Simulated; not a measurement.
MoTe2: geometry relaxation (part 1 of 3)

MoTe2 (P-6m2, 9 atoms in the cell), computed with DFT PBE+D3(BJ), scalar-relativistic, plane waves, PAW, no spin polarisation.

The structure derives from a Materials Project entry.

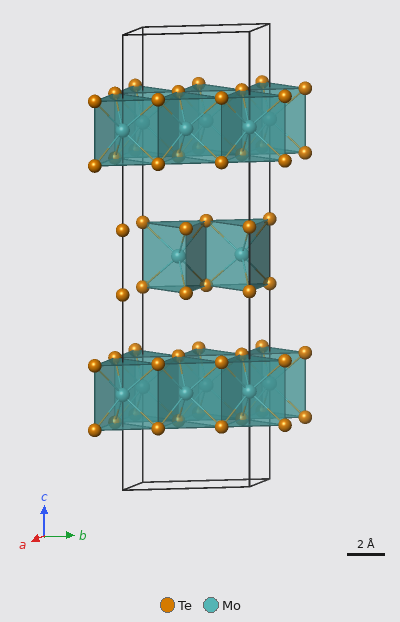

Figure 1. The structure as given in the input (polyhedral view of the 1 × 2 repeat of the cell, with the vacuum cut short, seen slightly off an axis; polyhedra are completed across the faces of the cell). An atom can appear more than once, as a periodic image.

## The input
```yaml
crystal:
  lattice:
    - [3.5624185427, 0.0, 0.0]
    - [-1.7812092714, 3.0851449569, 0.0]
    - [0.0, 0.0, 31.56326574]
  atoms:
    - { symbol: Te, position: [0.0, 0.0, 0.94323792] }
    - { symbol: Te, position: [0.33333333, 0.66666667, 0.71101378] }
    - { symbol: Te, position: [0.33333333, 0.66666667, 0.17559575] }
    - { symbol: Te, position: [0.33333333, 0.66666667, 0.82440425] }
    - { symbol: Te, position: [0.33333333, 0.66666667, 0.28898622] }
    - { symbol: Te, position: [0.0, 0.0, 0.05676208] }
    - { symbol: Mo, position: [0.0, 0.0, 0.76769399] }
    - { symbol: Mo, position: [0.0, 0.0, 0.23230601] }
    - { symbol: Mo, position: [0.33333333, 0.66666667, 0.0] }
basis:
  ecutwfc: 420
kpoints:
  mp_grid: { grid: [12, 12, 1] }
hamiltonian:
  xc: pbe
  dispersion: d3bj
scf:
  occupations: { method: gaussian, width: 0.02 }
output:
  forces: true
  stress: true
  eigenvalues: true
relax:
  adjacent_minimum: "off"
  f_tol: 0.005
  max_steps: 80
  cell: { stress_tol: 0.05 }
```

Launch command:
```bash
dft run input.yaml --threads 4 --pin off --max-ram 10240MiB --backend cpu --events-out ev --progress --plain --runs-dir out
```

## Log
```
Engine: dft, aarch64-unknown-linux-gnu
Pseudopotentials: kind: paw
Pseudopotential: Te, paw, valence charge 16, recommended cutoff 420 eV (normal), Te.paw
Pseudopotential: Mo, paw, valence charge 14, recommended cutoff 420 eV (normal), Mo.paw
Functional definition: PBE
  parameter kappa = 0.804
  parameter beta = 0.06672455060314922
  exchange = pbe_x(kappa = kappa, mu = beta*pi^2/3)
  correlation = pbe_c(beta = beta)
Crystal: 9 atoms, lattice volume = 346.899 Å³
Basis set: ecut = 420 eV, 6699 PW (Γ), exchange–correlation on 48×48×432 points (8 copies of the dense FFT grid, shifted against one another)
Bands: 83, of which v1, the nominal top of the filled ones, is band 69 counted from 1 (68 counted from 0)
Symmetry: 12 space group operations
Space group: P-6m2 (ITA 187), of the structure as read, at distance tolerance 7.0e-5 Å
k-points: 19 of 144 (time reversal used)
Non-local potential: Te, projectors of the file, l = 0: 2, l = 1: 2, l = 2: 2, l = 3: 2
Non-local potential: Mo, projectors of the file, l = 0: 3, l = 1: 2, l = 2: 2, l = 3: 1
PAW form: soft (Blöchl's): semilocal exchange-correlation on the pseudo side does not see the compensation charge
PAW one-centre angular grid: Te, 590 points (default); XC on 64 Gauss nodes
PAW one-centre angular grid: Mo, 590 points (default); XC on 64 Gauss nodes
Initial density: superposition of atomic densities (neutral atoms: chi_scale 0, normalization atom), corrected by the library's trained network
Initial wavefunctions: pseudopotential atomic-orbital guess
Functional: x = pbe(κ = 0.804, μ = 0.2195149727645171), c = pbe(β = 0.06672455060314922)
SCF iter   1: F=—  HF=-56754.347518 eV  |F-HF|=—  |Δ(HF+E_count)|=         —  Δρ=3.73e-3  dr2=8.99e-2  ethr=1.77e-3  ⟨swp⟩=8.3  Hψ=6322  notcnv=0  defer=1
preconditioner: auto → Resta (q_TF=auto, 2.340 Å⁻¹)  ε∞=5.3  [insulator: Δε(μ)=0.954 eV  Ē_g=7.049 eV  σ=0.020 eV  W_gap=1.00  n_scr=88 (ndim 8)  ℏωp=14.7 eV  f_vac=0.327  D(μ)=0.00/eV (n_scr^D=0)  ε∞_Penn≈5.3  vacuum switching on, ρ_ref=3.6e-3 e/Å³]
SCF iter   2: F=—  HF=-56754.352697 eV  |F-HF|=—  |Δ(HF+E_count)|=   5.18e-3  Δρ=2.14e-3  dr2=1.83e-2  ethr=6.52e-5  ⟨swp⟩=2.8  Hψ=2561  notcnv=0  defer=110
SCF iter   3: F=—  HF=-56754.355398 eV  |F-HF|=—  |Δ(HF+E_count)|=   2.70e-3  Δρ=1.33e-3  dr2=3.08e-3  ethr=1.33e-5  ⟨swp⟩=2.0  Hψ=1913  notcnv=0  defer=110
SCF iter   4: F=—  HF=-56754.358154 eV  |F-HF|=—  |Δ(HF+E_count)|=   2.76e-3  Δρ=5.86e-4  dr2=2.73e-3  ethr=2.23e-6  ⟨swp⟩=2.0  Hψ=1984  notcnv=0  defer=110
SCF iter   5: F=—  HF=-56754.358118 eV  |F-HF|=—  |Δ(HF+E_count)|=   3.53e-5  Δρ=9.08e-5  dr2=4.03e-5  ethr=1.98e-6  ⟨swp⟩=2.0  Hψ=1717  notcnv=0  defer=110
SCF iter   6: F=—  HF=-56754.358389 eV  |F-HF|=—  |Δ(HF+E_count)|=   2.70e-4  Δρ=4.39e-5  dr2=1.37e-5  ethr=2.92e-8  ⟨swp⟩=2.4  Hψ=2027  notcnv=0  defer=110
SCF iter   7: F=—  HF=-56754.358396 eV  |F-HF|=—  |Δ(HF+E_count)|=   6.99e-6  Δρ=2.59e-5  dr2=7.05e-6  ethr=9.92e-9  ⟨swp⟩=2.0  Hψ=1926  notcnv=0  defer=110
SCF iter   8: F=—  HF=-56754.358395 eV  |F-HF|=—  |Δ(HF+E_count)|=   5.09e-7  Δρ=1.11e-5  dr2=1.15e-6  ethr=5.11e-9  ⟨swp⟩=2.0  Hψ=1856  notcnv=0  defer=110
iter 9 did not close the SCF: its close was put off until two iterations running show no level that it waits for move by more than its bar (scf_convergence_deferred on its scf_iter line)
SCF iter   9: F=-56754.358395 eV  HF=-56754.358395 eV  |F-HF|=2.36e-8  |Δ(HF+E_count)|=   2.89e-7  Δρ=3.67e-6  dr2=7.89e-8  ethr=7.25e-11  ⟨swp⟩=11.7  Hψ=7224  notcnv=0
iter 10 did not close the SCF: its close was put off until two iterations running show no level that it waits for move by more than its bar (scf_convergence_deferred on its scf_iter line)
SCF iter  10: F=-56754.358395 eV  HF=-56754.358395 eV  |F-HF|=2.60e-9  |Δ(HF+E_count)|=   4.59e-8  Δρ=8.73e-7  dr2=6.18e-9  ethr=5.72e-11  ⟨swp⟩=4.3  Hψ=4870  notcnv=0
SCF iter  11: F=-56754.358395 eV  HF=-56754.358395 eV  |F-HF|=2.91e-10  |Δ(HF+E_count)|=  8.00e-10  Δρ=2.19e-7  dr2=5.41e-10  ethr=4.47e-12  ⟨swp⟩=2.5  Hψ=4318  notcnv=0
SCF 1 converged in 11 iterations: F = -56754.358395 eV  dr2 = 5.41e-10
  greatest PAW one-centre occupation: 0.998 electrons in one spin orbital (limit 2), on the Mo atom at site 7 (counted from 0), in its partial waves of l = 0
relax step   1: F+E_penalty+E_count = -56754.35839548 eV  Δ(F+E_penalty+E_count) = +0.000e0 eV  max|allowed force component| = 2.027e-1 eV/Å  Δτ_max = 0.0000 Å  P = -1.264 GPa  Ω = 346.899 Å³  (11 SCF iters, dr2 threshold 1.00e-7 eV, accepted)
Crystal: 9 atoms, lattice volume = 314.091 Å³
Basis set: ecut = 420 eV, 6115 PW (Γ), exchange–correlation on 48×48×432 points (8 copies of the dense FFT grid, shifted against one another)
Initial density: handed on by an earlier stage of this run
Initial wavefunctions: those handed on with the density
iter 1 solved again at ethr=1.59e-4 eV; its pass at ethr=3.10e-3 eV (dr2=2.20e-1 eV) is discarded
SCF iter   1: F=—  HF=-56754.437803 eV  |F-HF|=—  |Δ(HF+E_count)|=         —  Δρ=7.45e-3  dr2=2.26e-1  ethr=1.59e-4  ⟨swp⟩=2.7  Hψ=8177  notcnv=0
preconditioner: auto → Resta (q_TF=auto, 2.379 Å⁻¹)  ε∞=5.5  [insulator: Δε(μ)=0.716 eV  Ē_g=7.280 eV  σ=0.020 eV  W_gap=1.00  n_scr=88 (ndim 8)  ℏωp=15.4 eV  f_vac=0.311  D(μ)=0.00/eV (n_scr^D=0)  ε∞_Penn≈5.5  vacuum switching on, ρ_ref=3.8e-3 e/Å³]
SCF iter   2: F=—  HF=-56754.396396 eV  |F-HF|=—  |Δ(HF+E_count)|=   4.14e-2  Δρ=3.93e-3  dr2=5.06e-2  ethr=1.59e-4  ⟨swp⟩=3.3  Hψ=2518  notcnv=0
SCF iter   3: F=—  HF=-56754.390272 eV  |F-HF|=—  |Δ(HF+E_count)|=   6.12e-3  Δρ=1.27e-3  dr2=3.91e-2  ethr=3.67e-5  ⟨swp⟩=3.2  Hψ=2529  notcnv=0
SCF iter   4: F=—  HF=-56754.387829 eV  |F-HF|=—  |Δ(HF+E_count)|=   2.44e-3  Δρ=4.97e-4  dr2=1.69e-3  ethr=2.83e-5  ⟨swp⟩=2.9  Hψ=2046  notcnv=0
SCF iter   5: F=—  HF=-56754.387822 eV  |F-HF|=—  |Δ(HF+E_count)|=   6.43e-6  Δρ=2.34e-4  dr2=5.55e-4  ethr=1.22e-6  ⟨swp⟩=2.0  Hψ=2164  notcnv=0  defer=2
SCF iter   6: F=—  HF=-56754.387981 eV  |F-HF|=—  |Δ(HF+E_count)|=   1.58e-4  Δρ=1.32e-4  dr2=1.60e-4  ethr=4.02e-7  ⟨swp⟩=2.0  Hψ=1877  notcnv=0  defer=2
SCF iter   7: F=—  HF=-56754.387977 eV  |F-HF|=—  |Δ(HF+E_count)|=   4.41e-6  Δρ=5.34e-5  dr2=2.28e-5  ethr=1.16e-7  ⟨swp⟩=1.9  Hψ=1793  notcnv=0  defer=2
SCF iter   8: F=—  HF=-56754.387978 eV  |F-HF|=—  |Δ(HF+E_count)|=   1.51e-6  Δρ=4.60e-5  dr2=2.37e-5  ethr=1.65e-8  ⟨swp⟩=2.0  Hψ=2043  notcnv=0  defer=2
iter 9 did not close the SCF: its close was put off until two iterations running show no level that it waits for move by more than its bar (scf_convergence_deferred on its scf_iter line)
SCF iter   9: F=-56754.387976 eV  HF=-56754.387976 eV  |F-HF|=1.79e-7  |Δ(HF+E_count)|=   2.23e-6  Δρ=9.30e-6  dr2=5.29e-7  ethr=6.52e-10  ⟨swp⟩=6.7  Hψ=7104  notcnv=0
SCF iter  10: F=-56754.387976 eV  HF=-56754.387976 eV  |F-HF|=1.43e-8  |Δ(HF+E_count)|=   1.48e-8  Δρ=3.60e-6  dr2=8.17e-8  ethr=3.83e-10  ⟨swp⟩=3.1  Hψ=5026  notcnv=0
SCF 2 converged in 10 iterations: F = -56754.387976 eV  dr2 = 8.17e-8
relax step   2: F+E_penalty+E_count = -56754.38797580 eV  Δ(F+E_penalty+E_count) = -2.958e-2 eV  max|allowed force component| = 4.015e-1 eV/Å  Δτ_max = 0.1947 Å  P = +0.264 GPa  Ω = 314.091 Å³  energy of the carried Pulay correction = +4.314e-3 eV  (10 SCF iters, dr2 threshold 9.00e-7 eV, accepted)
[... from here on the SCF iterations and repeated set-up lines of each step are left out, up to the last step ...]
SCF 3 converged in 11 iterations: F = -56754.548760 eV  dr2 = 9.40e-9
relax step   3: F+E_penalty+E_count = -56754.54875981 eV  Δ(F+E_penalty+E_count) = -1.608e-1 eV  max|allowed force component| = 6.718e-2 eV/Å  Δτ_max = 0.1947 Å  P = -0.037 GPa  Ω = 322.769 Å³  energy of the carried Pulay correction = +3.131e-3 eV  (11 SCF iters, dr2 threshold 9.00e-7 eV, accepted)
SCF 4 converged in 8 iterations: F = -56754.548719 eV  dr2 = 3.02e-8
relax step   4: F+E_penalty+E_count = -56754.54871864 eV  Δ(F+E_penalty+E_count) = +4.117e-5 eV  max|allowed force component| = 6.591e-2 eV/Å  Δτ_max = 0.0197 Å  P = +0.087 GPa  Ω = 323.402 Å³  energy of the carried Pulay correction = +3.046e-3 eV  (8 SCF iters, dr2 threshold 2.82e-7 eV, accepted)
SCF 5 converged in 8 iterations: F = -56754.549630 eV  dr2 = 6.46e-8
relax step   5: F+E_penalty+E_count = -56754.54962979 eV  Δ(F+E_penalty+E_count) = -9.112e-4 eV  max|allowed force component| = 3.119e-3 eV/Å  Δτ_max = 0.0151 Å  P = -0.001 GPa  Ω = 322.339 Å³  energy of the carried Pulay correction = +3.189e-3 eV  (8 SCF iters, dr2 threshold 2.72e-7 eV, accepted)
SCF 6 converged in 11 iterations: F = -56754.549755 eV  dr2 = 5.12e-11
relax step   6: F+E_penalty+E_count = -56754.54975490 eV  Δ(F+E_penalty+E_count) = -1.251e-4 eV  max|allowed force component| = 9.302e-3 eV/Å  Δτ_max = 0.0118 Å  P = -0.022 GPa  Ω = 321.921 Å³  energy of the carried Pulay correction = +3.246e-3 eV  (11 SCF iters, accepted)
SCF 7 converged in 10 iterations: F = -56754.550282 eV  dr2 = 1.52e-9
relax step   7: F+E_penalty+E_count = -56754.55028212 eV  Δ(F+E_penalty+E_count) = -5.272e-4 eV  max|allowed force component| = 3.094e-2 eV/Å  Δτ_max = 0.0530 Å  P = -0.055 GPa  Ω = 319.932 Å³  energy of the carried Pulay correction = +3.514e-3 eV  (10 SCF iters, dr2 threshold 5.41e-9 eV, accepted)
SCF 8 converged in 10 iterations: F = -56754.552237 eV  dr2 = 1.83e-8
relax step   8: F+E_penalty+E_count = -56754.55223700 eV  Δ(F+E_penalty+E_count) = -1.955e-3 eV  max|allowed force component| = 6.415e-2 eV/Å  Δτ_max = 0.1951 Å  P = -0.088 GPa  Ω = 312.941 Å³  energy of the carried Pulay correction = +4.473e-3 eV  (10 SCF iters, dr2 threshold 5.98e-8 eV, accepted)
SCF 9 converged in 12 iterations: F = -56754.554456 eV  dr2 = 1.64e-10
relax step   9: F+E_penalty+E_count = -56754.55445639 eV  Δ(F+E_penalty+E_count) = -2.219e-3 eV  max|allowed force component| = 6.817e-2 eV/Å  Δτ_max = 0.1950 Å  P = -0.045 GPa  Ω = 306.144 Å³  energy of the carried Pulay correction = +5.424e-3 eV  (12 SCF iters, dr2 threshold 2.57e-7 eV, accepted)
SCF 10 converged in 10 iterations: F = -56754.556953 eV  dr2 = 1.90e-8
relax step  10: F+E_penalty+E_count = -56754.55695258 eV  Δ(F+E_penalty+E_count) = -2.496e-3 eV  max|allowed force component| = 5.742e-2 eV/Å  Δτ_max = 0.1950 Å  P = +0.033 GPa  Ω = 299.711 Å³  energy of the carried Pulay correction = +6.343e-3 eV  (10 SCF iters, dr2 threshold 2.90e-7 eV, accepted)
SCF 11 converged in 10 iterations: F = -56754.560053 eV  dr2 = 1.89e-8
relax step  11: F+E_penalty+E_count = -56754.56005294 eV  Δ(F+E_penalty+E_count) = -3.100e-3 eV  max|allowed force component| = 5.335e-2 eV/Å  Δτ_max = 0.1904 Å  P = +0.069 GPa  Ω = 294.462 Å³  energy of the carried Pulay correction = +7.106e-3 eV  (10 SCF iters, dr2 threshold 2.06e-7 eV, accepted)
SCF 12 converged in 10 iterations: F = -56754.563062 eV  dr2 = 2.43e-8
relax step  12: F+E_penalty+E_count = -56754.56306155 eV  Δ(F+E_penalty+E_count) = -3.009e-3 eV  max|allowed force component| = 5.382e-2 eV/Å  Δτ_max = 0.1985 Å  P = +0.131 GPa  Ω = 288.698 Å³  energy of the carried Pulay correction = +7.959e-3 eV  (10 SCF iters, dr2 threshold 1.78e-7 eV, accepted)
SCF 13 converged in 10 iterations: F = -56754.565675 eV  dr2 = 2.25e-8
relax step  13: F+E_penalty+E_count = -56754.56567492 eV  Δ(F+E_penalty+E_count) = -2.613e-3 eV  max|allowed force component| = 8.491e-2 eV/Å  Δτ_max = 0.1958 Å  P = -0.033 GPa  Ω = 282.847 Å³  energy of the carried Pulay correction = +8.841e-3 eV  (10 SCF iters, dr2 threshold 2.12e-7 eV, accepted)
SCF 14 converged in 9 iterations: F = -56754.569879 eV  dr2 = 4.09e-7
relax step  14: F+E_penalty+E_count = -56754.56987877 eV  Δ(F+E_penalty+E_count) = -4.204e-3 eV  max|allowed force component| = 1.271e-1 eV/Å  Δτ_max = 0.1922 Å  P = +0.070 GPa  Ω = 278.106 Å³  energy of the carried Pulay correction = +9.568e-3 eV  (9 SCF iters, dr2 threshold 4.51e-7 eV, accepted)
SCF 15 converged in 9 iterations: F = -56754.576633 eV  dr2 = 6.07e-7
relax step  15: F+E_penalty+E_count = -56754.57663309 eV  Δ(F+E_penalty+E_count) = -6.754e-3 eV  max|allowed force component| = 6.751e-2 eV/Å  Δτ_max = 0.1945 Å  P = +0.090 GPa  Ω = 273.043 Å³  energy of the carried Pulay correction = +1.036e-2 eV  (9 SCF iters, dr2 threshold 9.00e-7 eV, accepted)
SCF 16 converged in 10 iterations: F = -56754.583262 eV  dr2 = 1.92e-8
relax step  16: F+E_penalty+E_count = -56754.58326210 eV  Δ(F+E_penalty+E_count) = -6.629e-3 eV  max|allowed force component| = 3.802e-2 eV/Å  Δτ_max = 0.1947 Å  P = +0.148 GPa  Ω = 267.056 Å³  energy of the carried Pulay correction = +1.131e-2 eV  (10 SCF iters, dr2 threshold 2.85e-7 eV, accepted)
SCF 17 converged in 10 iterations: F = -56754.588929 eV  dr2 = 2.41e-8
relax step  17: F+E_penalty+E_count = -56754.58892881 eV  Δ(F+E_penalty+E_count) = -5.667e-3 eV  max|allowed force component| = 1.530e-2 eV/Å  Δτ_max = 0.1957 Å  P = -0.210 GPa  Ω = 265.070 Å³  energy of the carried Pulay correction = +1.162e-2 eV  (10 SCF iters, dr2 threshold 1.28e-7 eV, accepted)
SCF 18 converged in 9 iterations: F = -56754.600985 eV  dr2 = 2.73e-7
relax step  18: F+E_penalty+E_count = -56754.60098482 eV  Δ(F+E_penalty+E_count) = -1.206e-2 eV  max|allowed force component| = 5.546e-2 eV/Å  Δτ_max = 0.1920 Å  P = +0.089 GPa  Ω = 257.649 Å³  energy of the carried Pulay correction = +1.284e-2 eV  (9 SCF iters, dr2 threshold 3.72e-7 eV, accepted)
SCF 19 converged in 10 iterations: F = -56754.614094 eV  dr2 = 1.27e-7
relax step  19: F+E_penalty+E_count = -56754.61409426 eV  Δ(F+E_penalty+E_count) = -1.311e-2 eV  max|allowed force component| = 5.251e-2 eV/Å  Δτ_max = 0.1975 Å  P = +0.127 GPa  Ω = 253.327 Å³  energy of the carried Pulay correction = +1.355e-2 eV  (10 SCF iters, dr2 threshold 1.92e-7 eV, accepted)
SCF 20 converged in 10 iterations: F = -56754.629911 eV  dr2 = 9.17e-8
relax step  20: F+E_penalty+E_count = -56754.62991090 eV  Δ(F+E_penalty+E_count) = -1.582e-2 eV  max|allowed force component| = 6.046e-2 eV/Å  Δτ_max = 0.1949 Å  P = +0.098 GPa  Ω = 248.975 Å³  energy of the carried Pulay correction = +1.429e-2 eV  (10 SCF iters, dr2 threshold 1.72e-7 eV, accepted)
SCF 21 converged in 10 iterations: F = -56754.649958 eV  dr2 = 5.17e-8
relax step  21: F+E_penalty+E_count = -56754.64995808 eV  Δ(F+E_penalty+E_count) = -2.005e-2 eV  max|allowed force component| = 7.917e-2 eV/Å  Δτ_max = 0.1962 Å  P = +0.167 GPa  Ω = 244.386 Å³  energy of the carried Pulay correction = +1.507e-2 eV  (10 SCF iters, dr2 threshold 2.28e-7 eV, accepted)
SCF 22 converged in 10 iterations: F = -56754.674605 eV  dr2 = 3.83e-8
relax step  22: F+E_penalty+E_count = -56754.67460518 eV  Δ(F+E_penalty+E_count) = -2.465e-2 eV  max|allowed force component| = 8.649e-2 eV/Å  Δτ_max = 0.1937 Å  P = +0.121 GPa  Ω = 240.431 Å³  energy of the carried Pulay correction = +1.576e-2 eV  (10 SCF iters, dr2 threshold 3.92e-7 eV, accepted)
SCF 23 converged in 9 iterations: F = -56754.704513 eV  dr2 = 3.38e-7
relax step  23: F+E_penalty+E_count = -56754.70451267 eV  Δ(F+E_penalty+E_count) = -2.991e-2 eV  max|allowed force component| = 9.450e-2 eV/Å  Δτ_max = 0.1936 Å  P = +0.147 GPa  Ω = 236.144 Å³  energy of the carried Pulay correction = +1.652e-2 eV  (9 SCF iters, dr2 threshold 4.68e-7 eV, accepted)
SCF 24 converged in 9 iterations: F = -56754.738290 eV  dr2 = 5.03e-7
relax step  24: F+E_penalty+E_count = -56754.73829025 eV  Δ(F+E_penalty+E_count) = -3.378e-2 eV  max|allowed force component| = 1.075e-1 eV/Å  Δτ_max = 0.1945 Å  P = +0.171 GPa  Ω = 232.457 Å³  energy of the carried Pulay correction = +1.718e-2 eV  (9 SCF iters, dr2 threshold 5.58e-7 eV, accepted)
SCF 25 converged in 9 iterations: F = -56754.760007 eV  dr2 = 1.33e-7
relax step  25: F+E_penalty+E_count = -56754.76000737 eV  Δ(F+E_penalty+E_count) = -2.172e-2 eV  max|allowed force component| = 8.548e-2 eV/Å  Δτ_max = 0.1155 Å  P = -0.083 GPa  Ω = 231.506 Å³  energy of the carried Pulay correction = +1.735e-2 eV  (9 SCF iters, dr2 threshold 7.22e-7 eV, accepted)
SCF 26 converged in 9 iterations: F = -56754.782683 eV  dr2 = 2.32e-7
```
